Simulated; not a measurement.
**Li: single-point calculation**

- system: Li (I4/mmm, 1 atom in the cell)
- method: DFT, r2SCAN, plane waves, PAW, no spin polarisation

The structure derives from an entry of the Crystallography Open Database.

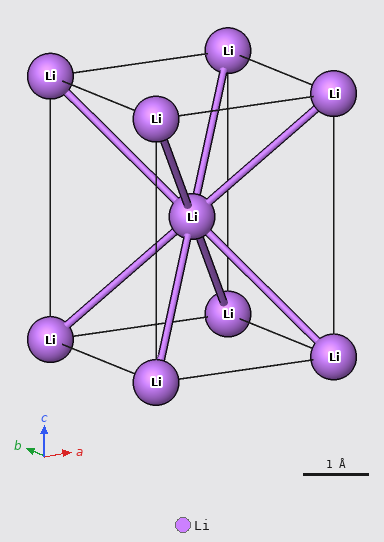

Figure 1. The structure as given in the input (ball-and-stick view of the cell 2 times as large as that of the calculation, set on its symmetry axes, seen at an oblique angle). An atom can appear more than once, as a periodic image.

### Input file
```yaml
crystal:
  lattice:
    - [3.199939448, 0.0, 0.0]
    - [0.0, 3.199939448, 0.0]
    - [-1.599969724, -1.599969724, 2.1020389315]
  atoms:
    - { symbol: Li, position: [0.0, 0.0, 0.0] }
basis:
  ecutwfc: 500
kpoints:
  mp_grid: { grid: [11, 11, 16] }
hamiltonian:
  xc: r2scan
scf:
  occupations: { method: gaussian, width: 0.1 }
  initial_density: { chi_scale: 0.0 }
  convergence: { dr2_threshold: 0.0001 }
output:
  forces: true
  eigenvalues: true
  stress: true
```

Run on 4 threads of Arm Neoverse V1, 24 GiB of memory available, shared host.

Run as:
```bash
dft run input.yaml --threads 4 --pin off --max-ram 10240MiB --backend cpu --events-out ev --progress --plain --runs-dir out
```

### What the program printed
```
Warning: crystal.symmetry: narrowed to the stabiliser of the k-point mesh — unitary ops 16 → 4; excluded 12 operations that carry a point of the 11×11×16 mesh (shift [0, 0, 0]) off the mesh (the run samples exactly the mesh kpoints.mp_grid names, as under crystal.symmetry.detect: false, and its converged state has the mesh's symmetry, not the crystal's; ε∞, the Born charges and the force constants of a linear response (`dielectric:` by the response, `phonons.method: dfpt`) are averaged over those of the crystal's operations that the state keeps within a tolerance, where `mesh_tensors`, `unaveraged_element` or `gamma_mean_max_change_ev_ang2` stands beside them; a row that `dielectric.field_direction` solves alone is averaged likewise, with nothing beside; a Γ-centred mesh of equal divisions is mapped onto itself by every operation and keeps the whole group, as does a half-shifted one under kpoints.further_shifts: images)
Warning: scf.convergence.dr2_threshold = 1e-4 eV is looser than this run's default, which is 1e-7 eV or tighter. The error in the forces grows as the threshold's square root, so leave the key out unless less accurate forces are enough
Warning: output.stress: scf.convergence.dr2_threshold = 1e-4 eV is looser than the 1e-10 eV advised for a printed stress (1e-10 eV for each atom of the cell: 1). What an SCF threshold leaves in a stress goes as its square root, and in the free energy as the threshold itself, and one threshold admits the most on a small cell: of the crystals measured, under no hybrid functional and no lock of the moments, on runs that ended without the residual-converged pass, on stresses that held no estimate of that error, the worst erred by over 100 MPa in a component at 1e-7 eV an atom and by under 5 at 1e-10. Set scf.convergence.dr2_threshold to 1e-10 eV or tighter. The threshold is an SCF's pass mark: one that does not reach it within its budget of iterations ends unconverged, or closes short of it on a stop that the run arms, and scf.convergence.dr2_threshold's page says what that costs each kind of run
Engine: dft, aarch64-unknown-linux-gnu
Pseudopotentials: kind: paw
Pseudopotential: Li, paw, valence charge 3, recommended cutoff 500 eV (meta_gga), Li.paw
Functional definition: r2SCAN
  parameter k0 = 0.174
  parameter k1 = 0.065
  parameter a1 = 4.9479
  exchange = r2scan_x(k0 = k0, k1 = k1, a1 = a1)
  correlation = r2scan_c
Crystal: 1 atoms, lattice volume = 21.524 Å³
Basis set: ecut = 500 eV, 543 PW (Γ), exchange–correlation on 96×96×96 points (64 copies of the dense FFT grid, shifted against one another)
Bands: 6, of which v1, the nominal top of the filled ones, is band 2 counted from 1 (1 counted from 0)
Symmetry: 4 space group operations
k-points: 534 of 1936
Non-local potential: Li, projectors of the file, l = 0: 3, l = 1: 2, l = 2: 1
PAW form: soft (Blöchl's): semilocal exchange-correlation on the pseudo side does not see the compensation charge
PAW one-centre angular grid: Li, 302 points (default); XC on 327 of its mesh's 2665 points in the sphere
Initial density: superposition of atomic densities (chi_scale 0, normalization cell)
Initial wavefunctions: pseudopotential atomic-orbital guess
Functional: x = r2scan, c = r2scan; τ floored in thin density (d = 2e-4 eV/Å³)
iter 1 solved again at ethr=1.42e-4 eV; its pass at ethr=3.10e-3 eV (dr2=4.25e-3 eV) is discarded
SCF iter   1: F=—  HF=-205.126141 eV  |F-HF|=—  |Δ(HF+E_count)|=         —  Δρ=3.79e-3  dr2=4.24e-3  dr2_τ=2.70e-4  ethr=1.42e-4  ⟨swp⟩=1.0  Hψ=33303  notcnv=0
preconditioner: auto → none  [metal: Δε(μ)=0.012 eV  Ē_g=11.025 eV  σ=0.100 eV  W_gap=0.07  n_scr=0 (ndim 8)  ℏωp=8.0 eV  f_vac=0.000  D(μ)=0.49/eV (n_scr^D=0)]
SCF iter   2: F=—  HF=-205.133231 eV  |F-HF|=—  |Δ(HF+E_count)|=   7.09e-3  Δρ=1.97e-3  dr2=1.12e-3  dr2_τ=6.65e-6  ethr=1.41e-4  ⟨swp⟩=2.6  Hψ=6159  notcnv=0
SCF iter   3: F=—  HF=-205.133748 eV  |F-HF|=—  |Δ(HF+E_count)|=   5.16e-4  Δρ=8.87e-5  dr2=1.53e-6  dr2_τ=3.46e-7  ethr=3.72e-5  ⟨swp⟩=2.0  Hψ=3714  notcnv=0
SCF iter   4: F=-205.133751 eV  HF=-205.133751 eV  |F-HF|=7.22e-8  |Δ(HF+E_count)|=   3.41e-6  Δρ=2.42e-5  dr2=5.76e-8  dr2_τ=7.69e-9  ethr=5.09e-8  ⟨swp⟩=5.0  Hψ=17405  notcnv=0
SCF 1 converged in 4 iterations: F = -205.133751 eV  dr2 = 5.76e-8
  greatest PAW one-centre occupation: 0.999 electrons in one spin orbital (limit 2), on the Li atom at site 0 (counted from 0), in its partial waves of l = 0
```

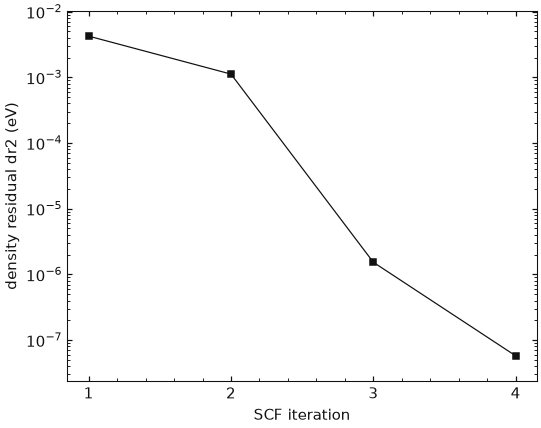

Figure 2. Convergence of the self-consistent field: density residual dr2 against the SCF iteration. The residual falls at every step.

```
SCF converged after 4 iterations
Free energy (F): -205.133751 eV
Harris-Foulkes:  -205.133751 eV  (|F-HF|=7.22e-8)
Internal energy: -205.131315 eV  (E = F + TS)
E sigma→0 (E₀):  -205.132533 eV
Entropy (-TS):   -0.002436 eV (-2.436 meV/atom)
Fermi energy:    0.878224 eV
--- Per-component energies (eV) ---
  E_band       = -95.208438
  E_kinetic    = 21.043984
  E_local      = -134.090855  (includes V_loc(G=0)·N_el)
  E_nonlocal   = -33.337442
  E_hartree    = 39.895979
  E_xc         = -9.549991
  E_vxc        = -13.609298  (∫ρ·V_xc dr)
  E_paw        = -21.814725  (= ΣΔE_a)
  E_vpaw       = -15.831313  (= ΣTr[D̂ρ^β])
  E_aug_tail   = -0.000101  (compensation charges beyond the density's cutoff)
  E_vtau       = 0.827698  (kinetic-family band-sum trace: ∫τ·v_τ [+ j·A + Jᵃ·Aᵃ] dr)
  E_ewald      = -67.278163
  E_smearing   = -0.002436  (= −TS)
  E_closure    = -0.000000  (closes the sum)
  Σ components = -205.133751   (vs F -205.133751, Δ=0.00e0)
--- Forces (eV/Å), atoms counted from 1 ---
  atom   1  Li    -0.00000000    -0.00000000     0.00000000
  max |Σ_I F_I| component: 3.08e-33 eV/Å
--- Stress (GPa, compression-positive) ---
       -0.432962      -0.014061      -0.010625
       -0.014061      -0.432962      -0.010625
       -0.010625      -0.010625      -0.014793
  P = ⅓ Tr σ = -0.2936 GPa (-2.936 kbar)
--- Band table (eV; the first three rows and the last of 534) ---
  k-point 0: bands = ["-47.3145", "-2.9577", "16.0856", "16.2195", "16.2199", "19.5669"]
  k-point 1: bands = ["-47.3136", "-2.8464", "15.3337", "15.3340", "16.0535", "18.0696"]
  k-point 2: bands = ["-47.3111", "-2.5116", "13.8535", "13.8537", "15.9847", "16.2211"]
  k-point 533: bands = ["-47.2956", "2.2836", "5.3323", "9.4235", "10.4109", "12.9535"]
```

### Results in brief

```csv
quantity,value
outcome,converged
space group (tolerance 0.01 Å),I4/mmm (139)
electrons treated,3
free energy,−205.1338 eV
Fermi energy,0.878 eV
gap on the k-point mesh,none (metallic)
pressure,−0.29 GPa
largest force (length of the vector),under 0.001 eV/Å
wall time,2.6 s (CPU time 9.7 s)
peak memory,0.37 GiB
```

### Notes

Settings chosen away from the usual ones: scf.initial_density.chi_scale set to 0.0; scf.convergence.dr2_threshold set to 0.0001. These settings are looser than, or depart from, a standard set-up, so the numbers are not reference values for this system. Warnings of the run: the SCF threshold is loose for the printed forces; the SCF threshold is looser than advised for the printed stress; the k-point mesh lowers the symmetry that the run can use.
